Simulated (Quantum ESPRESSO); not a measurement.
# Band structure of AgCl

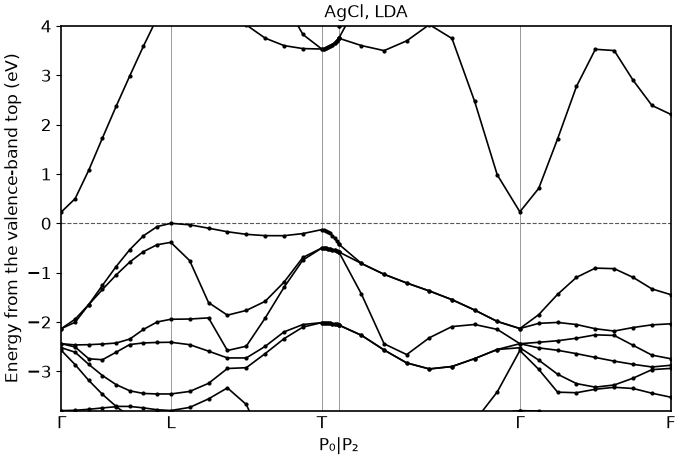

AgCl, trigonal, space group R3̄m (No. 166), a = 4.715 Å and c = 5.389 Å. The bands below were taken from an LDA calculation by Quantum ESPRESSO (a plane-wave cutoff of 544 eV and 8 × 8 × 8 k-points). Dots are the computed points. Zero is the top of the valence band.

Along this path the valence-band top lies at L and the conduction-band bottom at Γ. The gap between them is 0.23 eV and indirect; the smallest vertical gap is 2.37 eV, at Γ. LDA as a rule gives too small a gap, so the measured one is probably larger. Spin–orbit coupling isn't included. This is not the usual form of AgCl, which has the space group Fm3̄m.

| point | highest filled (eV) | lowest empty (eV) | difference (eV) |
| --- | --- | --- | --- |
| Γ | −2.13 | 0.23 | 2.37 |
| L | 0.00 | 4.47 | 4.47 |
| T | −0.13 | 3.53 | 3.66 |
| P₀ | −0.42 | 3.75 | 4.18 |
| P₂ | −0.42 | 3.75 | 4.18 |
| F | −1.45 | 2.21 | 3.65 |

Some of these levels lie outside the frame of the plot.

Wall times in the study that this comes from, which may hold more runs than are used here (Quantum ESPRESSO's pw.x, LDA, AgCl, 2 atoms, cutoff 40 Ry), all on 4 MPI ranks of AMD EPYC 9R14 (Zen 4), shared host:

| run | k-mesh | wall time |
| --- | --- | --- |
| SCF | 8×8×8 | 3.9 s |
| bands at fixed density | – | 2.3 s |

Each time is that of one step. Some steps read the files of earlier runs, which need not all be listed here.

[This study's Quantum ESPRESSO runs used version 7.5.]
